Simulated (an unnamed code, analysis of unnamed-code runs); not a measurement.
**The self-interstitial Sr_i (6-fold void) in SrAl2S4 (Cccm) at charge +2**

One charge state (+2) of a self-interstitial in SrAl2S4 (Cccm), run in a cell of 56 host atoms with 1 Sr put in.

Program: the unnamed code. Level of theory: plane-wave PAW DFT, PBEsol; relaxation and single points of a defect supercell at fixed charge in a uniform background. Results are calculated unless marked as measured.

### Step 1. Set-up

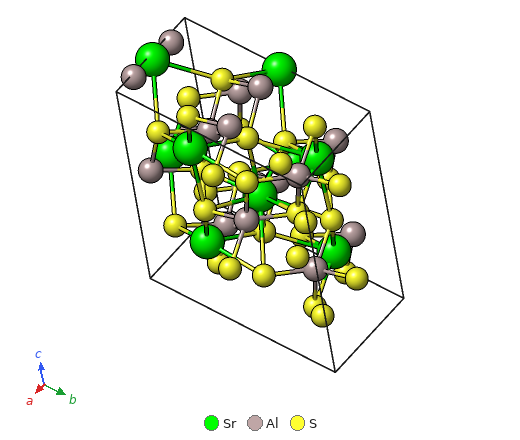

The cell as given, slightly off an axis (strontium green, aluminium light grey, sulfur yellow). Bonds to atoms that aren't drawn are left out.

The cell holds 57 atoms: 9 Sr, 16 Al and 32 S. Its edges and angles: a = 14.695 Å, b = 11.978 Å, c = 11.937 Å, α = 75.8°, β = 52.2°, γ = 52.0°. It derives from SrAl2S4 (space group Cccm). Nearest the centre at fractional (0.111, 0.111, 0.889): Sr57 at 0.00 Å, S30 at 2.94 Å, S27 at 2.94 Å, Sr3 at 2.97 Å, Sr2 at 2.97 Å, S46 at 3.04 Å, S45 at 3.04 Å, S44 at 3.21 Å. The cell carries charge +2.

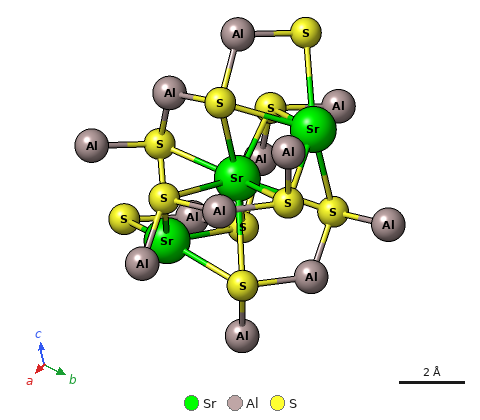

The atoms within 5 Å of the centre.

Known beforehand: the electronic dielectric constant, (5.15, 4.65, 4.64), and the static one, (9.32, 8.46, 7.92), from a response run on this crystal (DFPT, PBEsol) at that run's own cell.

The cell's shortest repeat is 11.8 Å.

### Step 2. Geometry, PBEsol

Each atom starts 0.05 Å or so off its site in a random direction: a symmetric start keeps its symmetry, and would miss off-centre moves and Jahn–Teller distortions. Forces are taken at the zone centre alone. The cell holds 2 electrons fewer than the neutral one, with a uniform background that keeps it neutral on the whole.

qp2.relax_smeared/input.yaml

```yaml
crystal:
  lattice:
    - [0.0, 10.36681709, 10.41477452]
    - [5.91708563, 0.0, 10.41477452]
    - [5.91708563, 10.36681709, 0.0]
  atoms:
    - { symbol: Sr, position: [0.375, 0.875, 0.125] }
    - { symbol: Sr, position: [0.375, 0.875, 0.625] }
    - { symbol: Sr, position: [0.875, 0.375, 0.125] }
    - { symbol: Sr, position: [0.875, 0.375, 0.625] }
    - { symbol: Sr, position: [0.125, 0.625, 0.375] }
    - { symbol: Sr, position: [0.125, 0.625, 0.875] }
    - { symbol: Sr, position: [0.625, 0.125, 0.375] }
    - { symbol: Sr, position: [0.625, 0.125, 0.875] }
    - { symbol: Al, position: [0.11860939, 0.88139061, 0.11981368] }
    - { symbol: Al, position: [0.11860939, 0.88139061, 0.61981368] }
    - { symbol: Al, position: [0.61860939, 0.38139061, 0.11981368] }
    - { symbol: Al, position: [0.61860939, 0.38139061, 0.61981368] }
    - { symbol: Al, position: [0.38139061, 0.61860939, 0.38018632] }
    - { symbol: Al, position: [0.38139061, 0.61860939, 0.88018632] }
    - { symbol: Al, position: [0.88139061, 0.11860939, 0.38018632] }
    - { symbol: Al, position: [0.88139061, 0.11860939, 0.88018632] }
    - { symbol: Al, position: [0.36981368, 0.13018632, 0.36860939] }
    - { symbol: Al, position: [0.36981368, 0.13018632, 0.86860939] }
    - { symbol: Al, position: [0.86981368, 0.63018632, 0.36860939] }
    - { symbol: Al, position: [0.86981368, 0.63018632, 0.86860939] }
    - { symbol: Al, position: [0.13018632, 0.36981368, 0.13139061] }
    - { symbol: Al, position: [0.13018632, 0.36981368, 0.63139061] }
    - { symbol: Al, position: [0.63018632, 0.86981368, 0.13139061] }
    - { symbol: Al, position: [0.63018632, 0.86981368, 0.63139061] }
    - { symbol: S, position: [0.32363615, 0.67636385, 0.09106717] }
    - { symbol: S, position: [0.32363615, 0.67636385, 0.59106717] }
    - { symbol: S, position: [0.82363615, 0.17636385, 0.09106717] }
    - { symbol: S, position: [0.82363615, 0.17636385, 0.59106717] }
    - { symbol: S, position: [0.17636385, 0.82363615, 0.40893283] }
    - { symbol: S, position: [0.17636385, 0.82363615, 0.90893283] }
    - { symbol: S, position: [0.67636385, 0.32363615, 0.40893283] }
    - { symbol: S, position: [0.67636385, 0.32363615, 0.90893283] }
    - { symbol: S, position: [0.34106717, 0.15893283, 0.07363615] }
    - { symbol: S, position: [0.34106717, 0.15893283, 0.57363615] }
    - { symbol: S, position: [0.84106717, 0.65893283, 0.07363615] }
    - { symbol: S, position: [0.84106717, 0.65893283, 0.57363615] }
    - { symbol: S, position: [0.15893283, 0.34106717, 0.42636385] }
    - { symbol: S, position: [0.15893283, 0.34106717, 0.92636385] }
    - { symbol: S, position: [0.65893283, 0.84106717, 0.42636385] }
    - { symbol: S, position: [0.65893283, 0.84106717, 0.92636385] }
    - { symbol: S, position: [0.41743096, 0.91743096, 0.33256904] }
    - { symbol: S, position: [0.41743096, 0.91743096, 0.83256904] }
    - { symbol: S, position: [0.91743096, 0.41743096, 0.33256904] }
    - { symbol: S, position: [0.91743096, 0.41743096, 0.83256904] }
    - { symbol: S, position: [0.08256904, 0.08256904, 0.16743096] }
    - { symbol: S, position: [0.08256904, 0.08256904, 0.66743096] }
    - { symbol: S, position: [0.58256904, 0.58256904, 0.16743096] }
    - { symbol: S, position: [0.58256904, 0.58256904, 0.66743096] }
    - { symbol: S, position: [0.08256904, 0.58256904, 0.16743096] }
    - { symbol: S, position: [0.08256904, 0.58256904, 0.66743096] }
    - { symbol: S, position: [0.58256904, 0.08256904, 0.16743096] }
    - { symbol: S, position: [0.58256904, 0.08256904, 0.66743096] }
    - { symbol: S, position: [0.41743096, 0.41743096, 0.33256904] }
    - { symbol: S, position: [0.41743096, 0.41743096, 0.83256904] }
    - { symbol: S, position: [0.91743096, 0.91743096, 0.33256904] }
    - { symbol: S, position: [0.91743096, 0.91743096, 0.83256904] }
    - { symbol: Sr, position: [0.110877, 0.110877, 0.889123] }
  host:
    repeats: [1, 1, 1]
    atoms:
      - { symbol: Sr, position: [0.375, 0.875, 0.125] }
      - { symbol: Sr, position: [0.375, 0.875, 0.625] }
      # ... 54 more atoms of the perfect host
total_charge: 2
basis:
  ecutwfc: 420
  xc_grid: 2
hamiltonian:
  xc: pbesol
kpoints:
  mp_grid: { grid: [1, 1, 1] }
scf:
  occupations: { method: fermi_dirac, width: 0.01 }
  max_iter: 80
output:
  forces: true
  charged_corrections:
    epsilon: [5.15, 4.65, 4.64]
    static_epsilon: [9.32, 8.46, 7.92]
    defect_position: [0.110877, 0.110877, 0.889123]
relax:
  f_tol: 0.01
  max_steps: 80
  random_displacement: { amplitude: 0.05, seed: 4939 }
checkpoint:
  write: "../qp2.relax_smeared.run"
  compress: false
  write_wavefunctions: true
  write_every: 100000
```

The run is started by

```console
$ dft run input.yaml --threads 4 --pin off --max-ram 7536MiB --backend cpu --events-out ev --progress --plain --runs-dir out
```

Numbers of over 12 decimals in the logs are rounded to 6 here.

The log of the run:

```text
[... repeated set-up lines and file paths are left out, and long positions are rounded to six places ...]
Engine: dft, aarch64-unknown-linux-gnu
Pseudopotentials: kind: paw
Pseudopotential: Sr, paw, valence charge 10, recommended cutoff 420 eV (normal), Sr.paw
Pseudopotential: Al, paw, valence charge 3, recommended cutoff 420 eV (normal), Al.paw
Pseudopotential: S, paw, valence charge 6, recommended cutoff 420 eV (normal), S.paw
Functional definition: PBEsol
  exchange = pbesol_x
  correlation = pbesol_c
Crystal: 57 atoms, lattice volume = 1277.713 Å³
Basis set: ecut = 420 eV, 24919 PW (Γ), exchange–correlation on 200×162×160 points (8 copies of the dense FFT grid, shifted against one another)
Bands: 221, of which v1, the nominal top of the filled ones, is band 164 counted from 1 (163 counted from 0)
Symmetry: 1 space group operations
k-points: 1
Non-local potential: Sr, projectors of the file, l = 0: 3, l = 1: 2, l = 2: 2
Non-local potential: Al, projectors of the file, l = 0: 2, l = 1: 2, l = 2: 1
Non-local potential: S, projectors of the file, l = 0: 2, l = 1: 2, l = 2: 2
PAW form: soft (Blöchl's): semilocal exchange-correlation on the pseudo side does not see the compensation charge
PAW frozen core: Sr, regenerated for the run's functional, and the local potential with it (the file was generated under x = pbe(κ = 0.804, μ = 0.219515), c = pbe(β = 0.066725))
PAW frozen core: Al, regenerated for the run's functional, and the local potential with it (the file was generated under x = pbe(κ = 0.804, μ = 0.219515), c = pbe(β = 0.066725))
PAW frozen core: S, regenerated for the run's functional, and the local potential with it (the file was generated under x = pbe(κ = 0.804, μ = 0.219515), c = pbe(β = 0.066725))
PAW one-centre angular grid: Sr, 110 points (default); XC on 64 Gauss nodes
PAW one-centre angular grid: Al, 110 points (default); XC on 64 Gauss nodes
PAW one-centre angular grid: S, 110 points (default); XC on 64 Gauss nodes
Initial density: superposition of atomic densities (neutral atoms scaled as one to the charged cell's electrons: chi_scale 0, normalization atom), corrected by the library's trained network
Initial wavefunctions: pseudopotential atomic-orbital guess
Functional: x = pbesol(κ = 0.804, μ = 0.123457), c = pbesol(β = 0.046)
SCF iter   1: F=—  HF=-68235.092305 eV  |F-HF|=—  |Δ(HF+E_count)|=         —  Δρ=3.91e-3  dr2=4.06e-1  ethr=1.77e-3  ⟨swp⟩=10.0  Hψ=1303  notcnv=0  defer=32
preconditioner: auto → Resta (q_TF=auto, 2.175 Å⁻¹)  ε∞=3.5  [insulator: Δε(μ)=2.624 eV  Ē_g=11.488 eV  σ=0.010 eV  W_gap=1.00  n_scr=192 (ndim 8)  ℏωp=18.3 eV  f_vac=0.031  D(μ)=0.00/eV (n_scr^D=0)  ε∞_Penn≈3.5]
SCF iter   2: F=—  HF=-68234.971700 eV  |F-HF|=—  |Δ(HF+E_count)|=   1.21e-1  Δρ=1.71e-3  dr2=8.93e-2  ethr=1.24e-4  ⟨swp⟩=4.0  Hψ=433  notcnv=0  defer=50
SCF iter   3: F=—  HF=-68234.943699 eV  |F-HF|=—  |Δ(HF+E_count)|=   2.80e-2  Δρ=4.62e-4  dr2=4.24e-3  ethr=2.72e-5  ⟨swp⟩=4.0  Hψ=347  notcnv=0  defer=50
SCF iter   4: F=—  HF=-68234.943627 eV  |F-HF|=—  |Δ(HF+E_count)|=   7.14e-5  Δρ=1.41e-4  dr2=6.94e-4  ethr=1.29e-6  ⟨swp⟩=3.0  Hψ=331  notcnv=0  defer=50
SCF iter   5: F=—  HF=-68234.944999 eV  |F-HF|=—  |Δ(HF+E_count)|=   1.37e-3  Δρ=4.54e-5  dr2=5.90e-5  ethr=2.12e-7  ⟨swp⟩=2.0  Hψ=314  notcnv=0  defer=50
SCF iter   6: F=—  HF=-68234.945072 eV  |F-HF|=—  |Δ(HF+E_count)|=   7.32e-5  Δρ=1.94e-5  dr2=1.48e-5  ethr=1.80e-8  ⟨swp⟩=2.0  Hψ=259  notcnv=0  defer=50
SCF iter   7: F=—  HF=-68234.945100 eV  |F-HF|=—  |Δ(HF+E_count)|=   2.80e-5  Δρ=8.54e-6  dr2=2.57e-6  ethr=4.51e-9  ⟨swp⟩=2.0  Hψ=313  notcnv=0  defer=50
SCF iter   8: F=-68234.945104 eV  HF=-68234.945104 eV  |F-HF|=3.40e-7  |Δ(HF+E_count)|=   3.89e-6  Δρ=2.64e-6  dr2=1.62e-7  ethr=7.62e-10  ⟨swp⟩=4.0  Hψ=703  notcnv=0
SCF 1 converged in 8 iterations: F = -68234.945104 eV  dr2 = 1.62e-7
  greatest PAW one-centre occupation: 0.986 electrons in one spin orbital (limit 2), on the Sr atom at site 4 (counted from 0), in its partial waves of l = 0
relax step   1: F+E_penalty+E_count = -68234.94510407 eV  Δ(F+E_penalty+E_count) = +0.000e0 eV  max|allowed force component| = 2.521e0 eV/Å  Δτ_max = 0.0000 Å  (8 SCF iters, dr2 threshold 2.50e-6 eV, accepted)
[... the SCF cycles and remarks between the steps are left out from here to the last step ...]
relax step   2: F+E_penalty+E_count = -68236.40088545 eV  Δ(F+E_penalty+E_count) = -1.456e0 eV  max|allowed force component| = 1.292e0 eV/Å  Δτ_max = 0.1992 Å  (6 SCF iters, dr2 threshold 1.00e-4 eV, accepted)
relax step   3: F+E_penalty+E_count = -68237.08070278 eV  Δ(F+E_penalty+E_count) = -6.798e-1 eV  max|allowed force component| = 4.340e-1 eV/Å  Δτ_max = 0.1985 Å  (6 SCF iters, dr2 threshold 1.00e-4 eV, accepted)
relax step   4: F+E_penalty+E_count = -68237.25470988 eV  Δ(F+E_penalty+E_count) = -1.740e-1 eV  max|allowed force component| = 9.705e-2 eV/Å  Δτ_max = 0.1545 Å  (5 SCF iters, dr2 threshold 2.13e-5 eV, accepted)
relax step   5: F+E_penalty+E_count = -68237.26169815 eV  Δ(F+E_penalty+E_count) = -6.988e-3 eV  max|allowed force component| = 2.330e-2 eV/Å  Δτ_max = 0.0250 Å  (6 SCF iters, dr2 threshold 5.89e-7 eV, accepted)
SCF iter   1: F=—  HF=-68237.261197 eV  |F-HF|=—  |Δ(HF+E_count)|=         —  Δρ=1.59e-4  dr2=6.63e-4  ethr=1.51e-6  ⟨swp⟩=6.0  Hψ=744  notcnv=0  defer=51
SCF iter   2: F=—  HF=-68237.260998 eV  |F-HF|=—  |Δ(HF+E_count)|=   1.98e-4  Δρ=7.68e-5  dr2=1.01e-4  ethr=2.02e-7  ⟨swp⟩=3.0  Hψ=359  notcnv=0  defer=51
SCF iter   3: F=—  HF=-68237.260950 eV  |F-HF|=—  |Δ(HF+E_count)|=   4.87e-5  Δρ=1.93e-5  dr2=4.69e-6  ethr=3.07e-8  ⟨swp⟩=2.0  Hψ=312  notcnv=0  defer=51
SCF iter   4: F=—  HF=-68237.262217 eV  |F-HF|=—  |Δ(HF+E_count)|=   1.27e-3  Δρ=4.50e-6  dr2=4.16e-7  ethr=1.43e-9  ⟨swp⟩=2.0  Hψ=300  notcnv=0  defer=51
SCF iter   5: F=-68237.262217 eV  HF=-68237.262217 eV  |F-HF|=4.43e-8  |Δ(HF+E_count)|=   1.49e-7  Δρ=1.43e-6  dr2=3.23e-8  ethr=3.05e-11  ⟨swp⟩=5.0  Hψ=768  notcnv=0
SCF 6 converged in 5 iterations: F = -68237.262217 eV  dr2 = 3.23e-8
relax step   6: F+E_penalty+E_count = -68237.26221676 eV  Δ(F+E_penalty+E_count) = -5.186e-4 eV  max|allowed force component| = 2.287e-3 eV/Å  Δτ_max = 0.0044 Å  (5 SCF iters, accepted)
NSCF: frozen V_eff on 1 k-points
the band table was solved once a step of the walk had ended and its energy, with any forces and stress, was formed, with the checks that follow a solve (1133 applications of the Hamiltonian). They found nothing against the state; [...]
SCF converged after 5 iterations
Free energy (F): -68237.262217 eV
Harris-Foulkes:  -68237.262217 eV  (|F-HF|=4.43e-8)
Internal energy: -68237.262217 eV  (E = F + TS)
E sigma→0 (E₀):  -68237.262217 eV
Fermi energy:    6.323496 eV
--- Per-component energies (eV) ---
  E_band       = -1004.411233
  E_kinetic    = 6010.333848
  E_local      = -10770.300879  (includes V_loc(G=0)·N_el)
  E_nonlocal   = 2901.356377
  E_hartree    = 3086.625597
  E_xc         = -5258.748745
  E_vxc        = -4726.132684  (∫ρ·V_xc dr)
  E_paw        = -49770.873249  (= ΣΔE_a)
  E_vpaw       = -592.919493  (= ΣTr[D̂ρ^β])
  E_aug_tail   = 0.000001  (compensation charges beyond the density's cutoff)
  E_ewald      = -14439.152896
  E_core_change = 3.497729  (= ΣΔE_core)
  E_smearing   = -0.000000  (= −TS)
  E_closure    = 0.000000  (closes the sum)
  E_deformation_potential = 25.419147  (in the stress; not in F)
  Σ components = -68237.262217   (vs F -68237.262217, Δ=0.00e0)
--- Forces (eV/Å), atoms counted from 1 ---
  atom   1  Sr     0.00003191    -0.00049414     0.00021093
  atom   2  Sr    -0.00134730     0.00009234    -0.00013695
  atom   3  Sr     0.00107122    -0.00009663    -0.00013383
  [... 12 atoms left out ...]
  atom  16  Al     0.00066986     0.00027800    -0.00137764
  [... 10 atoms left out ...]
  atom  27  S     -0.00017874    -0.00043064    -0.00032131
  [... 2 atoms left out ...]
  atom  30  S      0.00017313     0.00036974    -0.00037635
  [... 11 atoms left out ...]
  atom  42  S      0.00004139    -0.00065862    -0.00041556
  [... 1 atom left out ...]
  atom  44  S      0.00035234     0.00065757    -0.00030027
  atom  45  S      0.00023464    -0.00070870     0.00057000
  atom  46  S     -0.00023075     0.00071936     0.00094808
  [... 10 atoms left out ...]
  atom  57  Sr     0.00028267    -0.00002357    -0.00004124
  max |Σ_I F_I| component: 1.82e-5 eV/Å
--- Charged-cell corrections in eV (Makov–Payne, q = +2.000 e, ε = [9.320, 8.460, 7.920]) ---
  F (periodic)     = -68237.262217  (uncorrected; the corrections below are reported, never added to it)
  E_corr1          = +0.892876  (monopole, q²α_M/2ε̄L, of the cell on which ε is isotropic)
  F Makov-Payne    = -68236.369341  (F + E_corr1; no measured alignment; for a localised charge, not one spread in a band: unchecked)
  no potential alignment in this run, which stands beside a crystal: run the host's input off dft write-host-input, and read the two finished runs by dft place-levels (neither reads a slab, a wire or a sheet, whose cell leaves a vacuum)
--- Band table (eV) ---
  k-point 0: bands = ["-28.9515", "-28.9095", "-28.9009", "-28.6814", [... 213 left out ...] "10.9659", "10.9851", "10.9862", "10.9931"]
--- Relaxed structure (6 steps of the walk, 6 accepted, 0 SCFs on fresh bases) ---
  F+E_penalty+E_count = -68237.26221676 eV   max|allowed force component| = 2.287e-3 eV/Å
  atoms:
    - { symbol: Sr, position: [0.372357, 0.876960, 0.123628] }
    - { symbol: Sr, position: [0.422730, 0.826594, 0.577048] }
    - { symbol: Sr, position: [0.825769, 0.423553, 0.174014] }
    [... 12 atoms left out ...]
    - { symbol: Al, position: [0.877424, 0.118188, 0.882065] }
    [... 10 atoms left out ...]
    - { symbol: S, position: [0.827360, 0.183037, 0.087317] }
    [... 2 atoms left out ...]
    - { symbol: S, position: [0.182226, 0.828172, 0.902651] }
    [... 11 atoms left out ...]
    - { symbol: S, position: [0.413013, 0.922004, 0.827432] }
    [... 1 atom left out ...]
    - { symbol: S, position: [0.921195, 0.413824, 0.837915] }
    - { symbol: S, position: [0.076158, 0.087454, 0.164290] }
    - { symbol: S, position: [0.086628, 0.076981, 0.672469] }
    [... 10 atoms left out ...]
    - { symbol: Sr, position: [0.124249, 0.125061, 0.875526] }
```

The job ended after 34 s (4 threads of Arm Neoverse V2, shared host; peak memory 1.4 GiB; 2.1 min of CPU time).

Step by step:

| step | energy less that of the first step (eV) | largest force component (eV/Å) |
| --- | --- | --- |
| 1 | 0.0000 | 2.5207 |
| 2 | -1.4558 | 1.2917 |
| 3 | -2.1356 | 0.4340 |
| 4 | -2.3096 | 0.0971 |
| 5 | -2.3166 | 0.0233 |
| 6 | -2.3171 | 0.0023 |

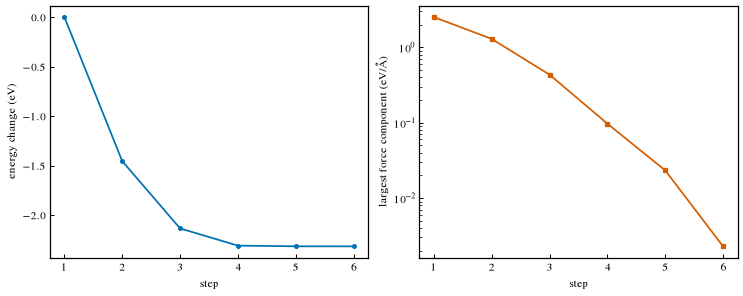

Energy and largest force along the relaxation.

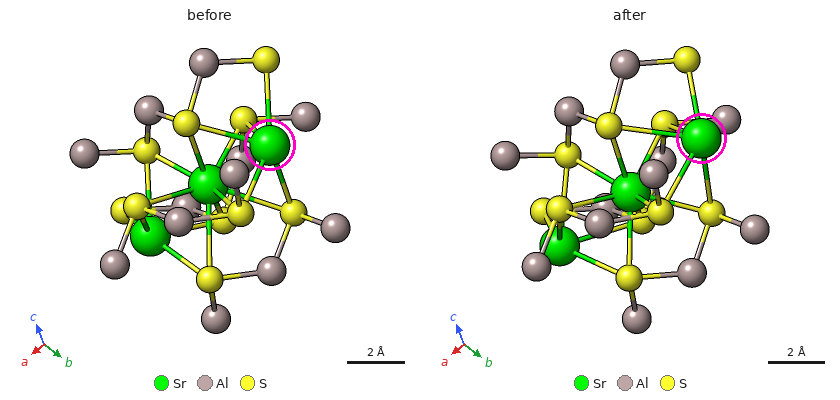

Before and after: the atoms that start within 5 Å of the centre. Sr3, which moves most, is ringed if it is among them.

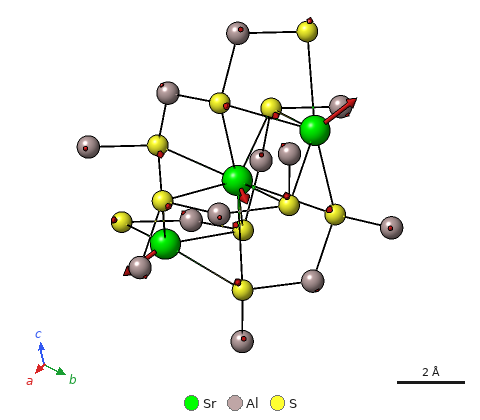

Displacements in the relaxation from the typed sites near the centre, exaggerated, the mean shift taken out; the longest in the cell stands for 0.57 Å.

The atoms that moved most (Å, from the sites as typed, ahead of the random displacement, the mean shift of all atoms taken out):

```
atom      dx      dy      dz  length
 Sr3   0.574   0.000  -0.005   0.574
 Sr2  -0.574   0.000  -0.005   0.574
Sr57   0.000   0.000   0.289   0.289
 S38   0.014  -0.002  -0.121   0.121
 S34  -0.014   0.002  -0.121   0.121
 S30  -0.014  -0.002   0.110   0.111
 S27   0.014   0.002   0.110   0.111
 S45   0.007  -0.097  -0.014   0.098
```

The largest force component ends at 0.0023 eV/Å, within the tolerance of 0.01 eV/Å. The energy fell by 2.32 eV, counted from the randomly displaced start.

Neighbours of Sr57 at the end:

| atom | distance (Å) |
| --- | --- |
| S44 | 3.038 |
| S42 | 3.038 |
| S45 | 3.038 |
| S46 | 3.038 |
| S30 | 3.085 |
| S27 | 3.085 |
| S38 | 3.085 |
| S34 | 3.085 |

(Part 1 of 2 ends here.)

[Logs are printed without paths, hosts, clocks, repeated set-up lines and the standing remarks that a program may print on its own settings, such as how far it seeks lower states.]

[Hosts, paths, dates, database ids (printed as entryN), source tags and the programs' standing remarks are cut or masked in the printed files.]

[A defect's name tells the site on which it was built; relaxed atoms can leave that site.]

[For some hosts the program warned that the k-mesh of the response run may be too coarse for force constants and the static dielectric constant; such warnings are not shown here.]
